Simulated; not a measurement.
# Si: a tetragonal deformation path

Aim: for Si, look for other minima along a tetragonal path.

Program: an electronic-structure code. Level of theory: DFT PBE, scalar-relativistic, plane waves, PAW. These are calculated values, not measurements.

5 further runs of the same task are left out: 3 that didn't finish, 2 set aside as unsound or not needed.

### Step 1. The starting structure

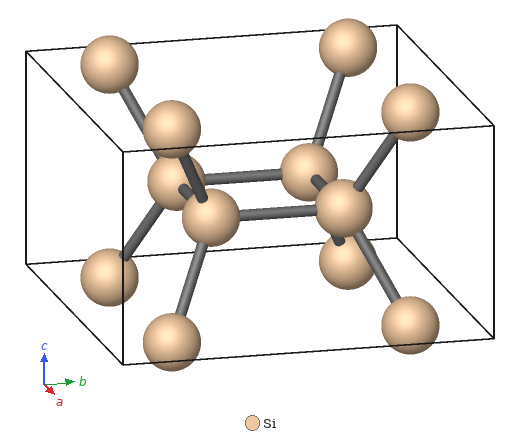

The starting structure, seen slightly off an axis (silicon light orange). Atoms on the faces are drawn again on the opposite ones. The cell drawn here is the conventional one.

Structure file:

```cif
data_structure
_symmetry_space_group_name_H-M 'I4/mmm'
_symmetry_Int_Tables_number 139
_cell_length_a 6.6915
_cell_length_b 6.6915
_cell_length_c 3.8610
_cell_angle_alpha 90.000
_cell_angle_beta 90.000
_cell_angle_gamma 90.000
_cell_volume 172.88
loop_
_atom_site_label
_atom_site_type_symbol
_atom_site_symmetry_multiplicity
_atom_site_Wyckoff_symbol
_atom_site_fract_x
_atom_site_fract_y
_atom_site_fract_z
_atom_site_occupancy
Si1 Si 8 h 0.67861 0.67861 0.50000 1
```

It goes back to an entry of the Materials Project, which need not be the stable form.

It is the result of an earlier relaxation at this level (volume 21.61 Å³/atom; gap on the mesh: 0.41 eV).

### Step 2. The undisturbed cell

The input, input.yaml:

```yaml
crystal:
  lattice:
    - [-3.3457641741, 3.3457641741, 1.9305129928]
    - [3.3457641741, -3.3457641741, 1.9305129928]
    - [3.3457641741, 3.3457641741, -1.9305129928]
  atoms:
    - { symbol: Si, position: [0.1786098831, 0.1786098831, 0.3572197663] }
    - { symbol: Si, position: [0.8213901169, 0.8213901169, 0.6427802337] }
    - { symbol: Si, position: [0.1786098831, 0.8213901169, 0.0] }
    - { symbol: Si, position: [0.8213901169, 0.1786098831, 0.0] }
basis:
  ecutwfc: 420
kpoints:
  mp_grid: { grid: [12, 12, 12] }
hamiltonian:
  xc: pbe
scf:
  occupations: { method: gaussian, width: 0.05 }
output:
  forces: true
  stress: true
  eigenvalues: true
```

Started as:

```bash
dft run input.yaml --threads 1 --pin off --max-ram 2560MiB --backend cpu --events-out ev --progress --plain --runs-dir out
```

Log, cut to the lines that bear on the results:

```text
Warning: RAYON_NUM_THREADS=1 ignored (pool sized by the plan → 1); use --threads N
[...]
Pseudopotentials: kind: paw
Pseudopotential: Si, paw, valence charge 4, recommended cutoff 420 eV (normal), Si.paw
Functional definition: PBE
[...]
Crystal: 4 atoms, lattice volume = 86.442 Å³
Basis set: ecut = 420 eV, 1695 PW (Γ), exchange–correlation on 72×72×72 points (8 copies of the dense FFT grid, shifted against one another)
Bands: 12, of which v1, the nominal top of the filled ones, is band 8 counted from 1 (7 counted from 0)
Symmetry: 16 space group operations
Space group: I4/mmm (ITA 139), of the structure as read, at distance tolerance 4.4e-5 Å
k-points: 163 of 1728
[...]
SCF iter   1: F=—  HF=-2542.837325 eV  |F-HF|=—  |Δ(HF+E_count)|=         —  Δρ=1.51e-3  dr2=3.64e-3  ethr=1.77e-3  ⟨swp⟩=6.2  Hψ=14291  notcnv=0
[...]
SCF iter   6: F=-2542.837643 eV  HF=-2542.837643 eV  |F-HF|=8.68e-10  |Δ(HF+E_count)|=   3.97e-8  Δρ=6.70e-7  dr2=2.88e-10  ethr=1.19e-10  ⟨swp⟩=2.3  Hψ=7539  notcnv=0
[...]
SCF converged after 6 iterations
Free energy (F): -2542.837643 eV
[...]
E sigma→0 (E₀):  -2542.837642 eV
Entropy (-TS):   -0.000000 eV (-0.000 meV/atom)
Fermi energy:    5.777405 eV
[...]
--- Forces (eV/Å), atoms counted from 1 ---
  atom   1  Si     0.00000931     0.00000931     0.00000000
  atom   2  Si    -0.00000931    -0.00000931     0.00000000
  atom   3  Si    -0.00000931     0.00000931    -0.00000000
  atom   4  Si     0.00000931    -0.00000931    -0.00000000
[...]
--- Stress (GPa, compression-positive) ---
       -0.001135      -0.000000       0.000000
       -0.000000      -0.001135       0.000000
        0.000000       0.000000       0.002875
  P = ⅓ Tr σ = 0.0002 GPa (0.002 kbar)
--- Band table (eV; the first three rows and the last of 163) ---
  k-point 0: bands = ["-6.2752", "-2.1274", "0.1255", "0.1255", "1.9593", "4.2071", "4.2071", "5.1076", "7.1040", "7.2177", "7.2177", "7.9839"]
[...]
```

It took 8.3 s on 1 thread of Intel Xeon Platinum 8375C at 2.90GHz (Ice Lake), shared host; peak memory 0.49 GiB.

The reference gives a free energy of -2542.8376 eV, pressure 0.00 GPa, largest force 0.000 eV/Å and gap on the mesh 0.26 eV.

### Step 3. Variant: occupations.method tetrahedron_uncorrected, width left out

input.yaml, as its differences from that of step 2:

```diff
@@ -17,6 +17,6 @@
 scf:
-  occupations: { method: gaussian, width: 0.05 }
+  occupations: { method: tetrahedron_uncorrected }
 output:
   forces: true
+  eigenvalues: true
   stress: true
-  eigenvalues: true
```

Started as:

```bash
dft run input.yaml --threads 1 --pin off --max-ram 2560MiB --backend cpu --events-out ev --progress --plain --runs-dir out
```

Log, cut to the lines that bear on the results:

```text
Warning: RAYON_NUM_THREADS=1 ignored (pool sized by the plan → 1); use --threads N
[...]
[... 3 set-up lines as earlier in the session ...]
[...]
Crystal: 4 atoms, lattice volume = 86.442 Å³
Basis set: ecut = 420 eV, 1695 PW (Γ), exchange–correlation on 72×72×72 points (8 copies of the dense FFT grid, shifted against one another)
Bands: 12, of which v1, the nominal top of the filled ones, is band 8 counted from 1 (7 counted from 0)
[... 2 set-up lines as earlier in the session ...]
k-points: 163 of 1728
[...]
SCF iter   1: F=—  HF=-2542.837299 eV  |F-HF|=—  |Δ(HF+E_count)|=         —  Δρ=1.51e-3  dr2=3.64e-3  ethr=1.77e-3  ⟨swp⟩=6.5  Hψ=14494  notcnv=0
[...]
SCF iter   6: F=-2542.837643 eV  HF=-2542.837643 eV  |F-HF|=1.14e-9  |Δ(HF+E_count)|=   4.13e-8  Δρ=7.28e-7  dr2=3.45e-10  ethr=1.32e-10  ⟨swp⟩=2.0  Hψ=8367  notcnv=0
[...]
SCF converged after 6 iterations
Free energy (F): -2542.837643 eV
[...]
E sigma→0 (E₀):  -2542.837643 eV
Fermi energy:    5.648146 eV
[...]
--- Forces (eV/Å), atoms counted from 1 ---
  atom   1  Si     0.00000869     0.00000869     0.00000000
  atom   2  Si    -0.00000869    -0.00000869     0.00000000
  atom   3  Si    -0.00000869     0.00000869    -0.00000000
  atom   4  Si     0.00000869    -0.00000869    -0.00000000
[...]
--- Stress (GPa, compression-positive) ---
       -0.001141      -0.000000       0.000000
       -0.000000      -0.001141       0.000000
        0.000000       0.000000       0.002892
  P = ⅓ Tr σ = 0.0002 GPa (0.002 kbar)
--- Band table (eV; the first three rows and the last of 163) ---
  k-point 0: bands = ["-6.2752", "-2.1274", "0.1255", "0.1255", "1.9593", "4.2071", "4.2071", "5.1076", "7.1040", "7.2177", "7.2177", "7.9839"]
[...]
```

Wall time 8.2 s (1 thread of Intel Xeon Platinum 8375C at 2.90GHz (Ice Lake), shared host); peak memory 0.48 GiB.

| run | ending | energy change | pressure (GPa) | gap (eV) | force (eV/Å) | cycles | time |
| --- | --- | --- | --- | --- | --- | --- | --- |
| step 2 | converged | 0 | 0.0 | 0.26 | 0.00 | 6 | 8.3 s |
| variant | converged | 0.0 meV/atom (σ→0) | 0.0 | 0.26 | 0.00 | 6 | 8.2 s |

The changed input (smearing) leaves the energy the same to the digits printed.

### Step 4. Setting up a tetragonal deformation path

At fixed volume and fractional coordinates, lengths along (0.000, 0.000, 1.000) are scaled against those across it; ρ is that ratio over its starting value.

### Step 5. Point ρ = 0.850

input.yaml, as its differences from that of step 2:

```diff
@@ -2,5 +2,5 @@
   lattice:
-    - [-3.3457641741, 3.3457641741, 1.9305129928]
-    - [3.3457641741, -3.3457641741, 1.9305129928]
-    - [3.3457641741, 3.3457641741, -1.9305129928]
+    - [-3.5320134707, 3.5320134707, 1.7322823457]
+    - [3.5320134707, -3.5320134707, 1.7322823457]
+    - [3.5320134707, 3.5320134707, -1.7322823457]
   atoms:
```

Started as:

```bash
dft run input.yaml --threads 1 --pin off --max-ram 2560MiB --backend cpu --events-out ev --progress --plain --runs-dir out
```

Log, cut to the lines that bear on the results:

```text
Warning: RAYON_NUM_THREADS=1 ignored (pool sized by the plan → 1); use --threads N
[...]
[... 3 set-up lines as earlier in the session ...]
[...]
Crystal: 4 atoms, lattice volume = 86.442 Å³
Basis set: ecut = 420 eV, 1681 PW (Γ), exchange–correlation on 72×72×72 points (8 copies of the dense FFT grid, shifted against one another)
Bands: 12, of which v1, the nominal top of the filled ones, is band 8 counted from 1 (7 counted from 0)
[... 2 set-up lines as earlier in the session ...]
k-points: 163 of 1728
[...]
SCF iter   1: F=—  HF=-2542.013684 eV  |F-HF|=—  |Δ(HF+E_count)|=         —  Δρ=3.37e-3  dr2=1.48e-2  ethr=1.77e-3  ⟨swp⟩=6.4  Hψ=14645  notcnv=0
[...]
SCF iter   7: F=-2542.010829 eV  HF=-2542.010829 eV  |F-HF|=7.12e-10  |Δ(HF+E_count)|=   1.97e-7  Δρ=3.35e-6  dr2=2.08e-8  ethr=6.25e-10  ⟨swp⟩=5.5  Hψ=8880  notcnv=0
[...]
SCF converged after 7 iterations
Free energy (F): -2542.010829 eV
[...]
E sigma→0 (E₀):  -2542.010609 eV
Entropy (-TS):   -0.000441 eV (-0.110 meV/atom)
Fermi energy:    5.806596 eV
[...]
--- Forces (eV/Å), atoms counted from 1 ---
  atom   1  Si    -1.15536587    -1.15536587     0.00000000
  atom   2  Si     1.15536587     1.15536587     0.00000000
  atom   3  Si     1.15536587    -1.15536587     0.00000000
  atom   4  Si    -1.15536587     1.15536587    -0.00000000
[...]
--- Stress (GPa, compression-positive) ---
       -6.802608       0.000000       0.000000
        0.000000      -6.802608       0.000000
        0.000000       0.000000      21.141273
  P = ⅓ Tr σ = 2.5120 GPa (25.120 kbar)
--- Band table (eV; the first three rows and the last of 163) ---
  k-point 0: bands = ["-6.3362", "-3.2608", "-0.0223", "-0.0223", "1.8842", "5.2021", "5.2021", "5.2132", "6.1608", "6.1608", "8.5056", "8.6852"]
[...]
```

Run time: 11 s. Hardware: 1 thread of Intel Xeon Platinum 8375C at 2.90GHz (Ice Lake), shared host; peak memory 0.49 GiB.

### Step 6. ρ = 1.200

input.yaml, as its differences from that of step 5:

```diff
@@ -2,5 +2,5 @@
   lattice:
-    - [-3.5320134707, 3.5320134707, 1.7322823457]
-    - [3.5320134707, -3.5320134707, 1.7322823457]
-    - [3.5320134707, 3.5320134707, -1.7322823457]
+    - [-3.148484632, 3.148484632, 2.1800187365]
+    - [3.148484632, -3.148484632, 2.1800187365]
+    - [3.148484632, 3.148484632, -2.1800187365]
   atoms:
```

Started as:

```bash
dft run input.yaml --threads 1 --pin off --max-ram 2560MiB --backend cpu --events-out ev --progress --plain --runs-dir out
```

Log, cut to the lines that bear on the results:

```text
[...]
SCF converged after 6 iterations
Free energy (F): -2541.888881 eV
[...]
E sigma→0 (E₀):  -2541.888370 eV
Entropy (-TS):   -0.001022 eV (-0.255 meV/atom)
Fermi energy:    5.433184 eV
[...]
--- Forces (eV/Å), atoms counted from 1 ---
  atom   1  Si     1.62003465     1.62003465     0.00000000
  atom   2  Si    -1.62003465    -1.62003465     0.00000000
  atom   3  Si    -1.62003465     1.62003465     0.00000000
  atom   4  Si     1.62003465    -1.62003465     0.00000000
[...]
--- Stress (GPa, compression-positive) ---
       11.470995       0.000000       0.000000
        0.000000      11.470995      -0.000000
        0.000000       0.000000     -16.018845
  P = ⅓ Tr σ = 2.3077 GPa (23.077 kbar)
--- Band table (eV; the first three rows and the last of 163) ---
  k-point 0: bands = ["-6.4442", "-0.7381", "-0.0092", "-0.0092", "1.7214", "3.7051", "3.7051", "4.5091", "5.7723", "6.4805", "6.4805", "9.0098"]
[...]
```

Run time: 9 s. Hardware: 1 thread of Intel Xeon Platinum 8375C at 2.90GHz (Ice Lake), shared host; peak memory 0.49 GiB.

### Step 7. Point ρ = 0.920

input.yaml, as its differences from that of step 6:

```diff
@@ -2,5 +2,5 @@
   lattice:
-    - [-3.148484632, 3.148484632, 2.1800187365]
-    - [3.148484632, -3.148484632, 2.1800187365]
-    - [3.148484632, 3.148484632, -2.1800187365]
+    - [-3.4400602638, 3.4400602638, 1.8261282728]
+    - [3.4400602638, -3.4400602638, 1.8261282728]
+    - [3.4400602638, 3.4400602638, -1.8261282728]
   atoms:
```

Started as:

```bash
dft run input.yaml --threads 1 --pin off --max-ram 2560MiB --backend cpu --events-out ev --progress --plain --runs-dir out
```

Log, cut to the lines that bear on the results:

```text
[...]
SCF converged after 6 iterations
Free energy (F): -2542.619376 eV
[...]
E sigma→0 (E₀):  -2542.619332 eV
Entropy (-TS):   -0.000088 eV (-0.022 meV/atom)
Fermi energy:    5.663840 eV
[...]
--- Forces (eV/Å), atoms counted from 1 ---
  atom   1  Si    -0.59005199    -0.59005199     0.00000000
  atom   2  Si     0.59005199     0.59005199     0.00000000
  atom   3  Si     0.59005199    -0.59005199     0.00000000
  atom   4  Si    -0.59005199     0.59005199    -0.00000000
[...]
--- Stress (GPa, compression-positive) ---
       -4.055557       0.000000       0.000000
        0.000000      -4.055557       0.000000
        0.000000       0.000000      10.516387
  P = ⅓ Tr σ = 0.8018 GPa (8.018 kbar)
--- Band table (eV; the first three rows and the last of 163) ---
  k-point 0: bands = ["-6.2854", "-2.7175", "0.0740", "0.0740", "1.9502", "4.6444", "4.6444", "5.2064", "6.7428", "6.7428", "7.8539", "8.5046"]
[...]
```

It took 10 s on 1 thread of Intel Xeon Platinum 8375C at 2.90GHz (Ice Lake), shared host; peak memory 0.5 GiB.

### Step 8. Changed: ecutwfc 25.7 Ry, accuracy low

input.yaml, as its differences from that of step 7:

```diff
@@ -11,3 +11,3 @@
 basis:
-  ecutwfc: 420
+  ecutwfc: "25.7 Ry"
 kpoints:
@@ -20,3 +20,4 @@
   forces: true
+  eigenvalues: true
   stress: true
-  eigenvalues: true
+accuracy: low
```

Started as:

```bash
dft run input.yaml --threads 1 --pin off --max-ram 2560MiB --backend cpu --events-out ev --progress --plain --runs-dir out
```

Log, cut to the lines that bear on the results:

```text
Warning: basis.ecutwfc = 349.6663132609458 eV is below the records' recommended 420 eV, and the density's cutoff is lower with it unless basis.ecutrho_ratio is high enough to keep the records' density cutoff: compare with a run at a higher cutoff
Warning: RAYON_NUM_THREADS=1 ignored (pool sized by the plan → 1); use --threads N
[...]
[... 3 set-up lines as earlier in the session ...]
[...]
Crystal: 4 atoms, lattice volume = 86.442 Å³
Basis set: ecut = 349.6663132609458 eV, 1277 PW (Γ), exchange–correlation on 64×64×64 points (8 copies of the dense FFT grid, shifted against one another)
Bands: 12, of which v1, the nominal top of the filled ones, is band 8 counted from 1 (7 counted from 0)
[... 2 set-up lines as earlier in the session ...]
k-points: 163 of 1728
[...]
SCF iter   1: F=—  HF=-2542.603270 eV  |F-HF|=—  |Δ(HF+E_count)|=         —  Δρ=2.16e-3  dr2=6.99e-3  ethr=1.77e-3  ⟨swp⟩=6.2  Hψ=14291  notcnv=0
[...]
SCF iter   6: F=-2542.603050 eV  HF=-2542.603050 eV  |F-HF|=2.83e-9  |Δ(HF+E_count)|=   3.72e-7  Δρ=3.67e-6  dr2=2.36e-8  ethr=6.25e-10  ⟨swp⟩=6.9  Hψ=10463  notcnv=0
[...]
SCF converged after 6 iterations
Free energy (F): -2542.603050 eV
[...]
E sigma→0 (E₀):  -2542.603006 eV
Entropy (-TS):   -0.000089 eV (-0.022 meV/atom)
Fermi energy:    5.665048 eV
[...]
--- Forces (eV/Å), atoms counted from 1 ---
  atom   1  Si    -0.58776026    -0.58776026     0.00000000
  atom   2  Si     0.58776026     0.58776026     0.00000000
  atom   3  Si     0.58776026    -0.58776026     0.00000000
  atom   4  Si    -0.58776026     0.58776026    -0.00000000
[...]
--- Stress (GPa, compression-positive) ---
       -4.035401       0.000000       0.000000
        0.000000      -4.035401       0.000000
        0.000000       0.000000      10.530262
  P = ⅓ Tr σ = 0.8198 GPa (8.198 kbar)
--- Band table (eV; the first three rows and the last of 163) ---
  k-point 0: bands = ["-6.2855", "-2.7175", "0.0745", "0.0745", "1.9518", "4.6460", "4.6460", "5.2083", "6.7437", "6.7437", "7.8556", "8.5057"]
[...]
```

It took 6.4 s on 1 thread of Intel Xeon Platinum 8375C at 2.90GHz (Ice Lake), shared host; peak memory 0.42 GiB.

| run | ending | energy change | pressure (GPa) | gap (eV) | force (eV/Å) | cycles | time |
| --- | --- | --- | --- | --- | --- | --- | --- |
| step 7 | converged | 0 | 0.8 | 0.00 | 0.83 | 6 | 10 s |
| variant | converged | +4.1 meV/atom | 0.8 | 0.00 | 0.83 | 6 | 6.4 s |

Changing the cutoff and accuracy level moves the energy by +4.1 meV/atom. The log warns that the cutoff is under what these potentials recommend, so the shift holds truncation error. Cost: 6.4 s against 10 s. These settings are too coarse to quote as the system's properties.

### Step 9. ρ = 1.100

input.yaml, as its differences from that of step 7:

```diff
@@ -2,5 +2,5 @@
   lattice:
-    - [-3.4400602638, 3.4400602638, 1.8261282728]
-    - [3.4400602638, -3.4400602638, 1.8261282728]
-    - [3.4400602638, 3.4400602638, -1.8261282728]
+    - [-3.2411398069, 3.2411398069, 2.0571589632]
+    - [3.2411398069, -3.2411398069, 2.0571589632]
+    - [3.2411398069, 3.2411398069, -2.0571589632]
   atoms:
```

Started as:

```bash
dft run input.yaml --threads 1 --pin off --max-ram 2560MiB --backend cpu --events-out ev --progress --plain --runs-dir out
```

Log, cut to the lines that bear on the results:

```text
[...]
SCF converged after 6 iterations
Free energy (F): -2542.565373 eV
[...]
E sigma→0 (E₀):  -2542.565153 eV
Entropy (-TS):   -0.000438 eV (-0.110 meV/atom)
Fermi energy:    5.587283 eV
[...]
--- Forces (eV/Å), atoms counted from 1 ---
  atom   1  Si     0.77511246     0.77511246     0.00000000
  atom   2  Si    -0.77511246    -0.77511246     0.00000000
  atom   3  Si    -0.77511246     0.77511246     0.00000000
  atom   4  Si     0.77511246    -0.77511246     0.00000000
[...]
--- Stress (GPa, compression-positive) ---
        5.690043      -0.000000       0.000000
       -0.000000       5.690043       0.000000
        0.000000       0.000000      -9.799239
  P = ⅓ Tr σ = 0.5269 GPa (5.269 kbar)
--- Band table (eV; the first three rows and the last of 163) ---
  k-point 0: bands = ["-6.3243", "-1.4155", "0.1043", "0.1043", "1.8804", "3.8786", "3.8786", "4.8628", "6.3665", "6.9305", "6.9305", "8.3562"]
[...]
```

It took 8.8 s on 1 thread of Intel Xeon Platinum 8375C at 2.90GHz (Ice Lake), shared host; peak memory 0.5 GiB.

### Step 10. Variant: ecutwfc 350 eV, xc pbesol, lower_state_search standard

input.yaml, as its differences from that of step 9:

```diff
@@ -11,3 +11,3 @@
 basis:
-  ecutwfc: 420
+  ecutwfc: "350 eV"
 kpoints:
@@ -15,8 +15,9 @@
 hamiltonian:
-  xc: pbe
+  xc: pbesol
 scf:
   occupations: { method: gaussian, width: 0.05 }
+  lower_state_search: standard
 output:
   forces: true
+  eigenvalues: true
   stress: true
-  eigenvalues: true
```

Started as:

```bash
dft run input.yaml --threads 1 --pin off --max-ram 2560MiB --backend cpu --events-out ev --progress --plain --runs-dir out
```

Log, cut to the lines that bear on the results:

```text
Warning: basis.ecutwfc = 350 eV is below the records' recommended 420 eV, and the density's cutoff is lower with it unless basis.ecutrho_ratio is high enough to keep the records' density cutoff: compare with a run at a higher cutoff
Warning: RAYON_NUM_THREADS=1 ignored (pool sized by the plan → 1); use --threads N
[...]
[... 2 set-up lines as earlier in the session ...]
Functional definition: PBEsol
[...]
Crystal: 4 atoms, lattice volume = 86.442 Å³
Basis set: ecut = 350 eV, 1279 PW (Γ), exchange–correlation on 64×64×64 points (8 copies of the dense FFT grid, shifted against one another)
Bands: 12, of which v1, the nominal top of the filled ones, is band 8 counted from 1 (7 counted from 0)
[... 2 set-up lines as earlier in the session ...]
k-points: 163 of 1728
[...]
SCF iter   1: F=—  HF=-2485.234882 eV  |F-HF|=—  |Δ(HF+E_count)|=         —  Δρ=1.76e-3  dr2=3.74e-3  ethr=1.77e-3  ⟨swp⟩=6.2  Hψ=14176  notcnv=0
[...]
SCF iter   6: F=-2485.235116 eV  HF=-2485.235116 eV  |F-HF|=7.98e-10  |Δ(HF+E_count)|=   8.33e-9  Δρ=8.92e-7  dr2=5.58e-10  ethr=3.23e-10  ⟨swp⟩=2.7  Hψ=7390  notcnv=0
[...]
SCF converged after 6 iterations
Free energy (F): -2485.235116 eV
[...]
E sigma→0 (E₀):  -2485.234890 eV
Entropy (-TS):   -0.000451 eV (-0.113 meV/atom)
Fermi energy:    5.502385 eV
[...]
--- Forces (eV/Å), atoms counted from 1 ---
  atom   1  Si     0.77067370     0.77067370     0.00000000
  atom   2  Si    -0.77067370    -0.77067370     0.00000000
  atom   3  Si    -0.77067370     0.77067370     0.00000000
  atom   4  Si     0.77067370    -0.77067370    -0.00000000
[...]
--- Stress (GPa, compression-positive) ---
        3.885511       0.000000       0.000000
        0.000000       3.885511       0.000000
        0.000000       0.000000     -11.183636
  P = ⅓ Tr σ = -1.1375 GPa (-11.375 kbar)
--- Band table (eV; the first three rows and the last of 163) ---
  k-point 0: bands = ["-6.4000", "-1.4629", "0.0364", "0.0364", "1.7870", "3.8235", "3.8235", "4.8080", "6.2572", "6.8151", "6.8151", "8.2626"]
[...]
```

Wall time 6.7 s (1 thread of Intel Xeon Platinum 8375C at 2.90GHz (Ice Lake), shared host); peak memory 0.45 GiB.

| run | ending | energy change | pressure (GPa) | gap (eV) | force (eV/Å) | cycles | time |
| --- | --- | --- | --- | --- | --- | --- | --- |
| step 9 | converged | - | 0.5 | 0.00 | 1.10 | 6 | 8.8 s |
| variant | converged | not comparable | -1.1 | 0.00 | 1.09 | 6 | 6.7 s |

After a change of functional the difference of the totals has no physical meaning; the pressure goes from 0.5 to -1.1 GPa. The cutoff and search for lower states changed too. The cutoff is under what these potentials recommend, as the log warns, so basis error is mixed in.

[end of part 1 of 2]
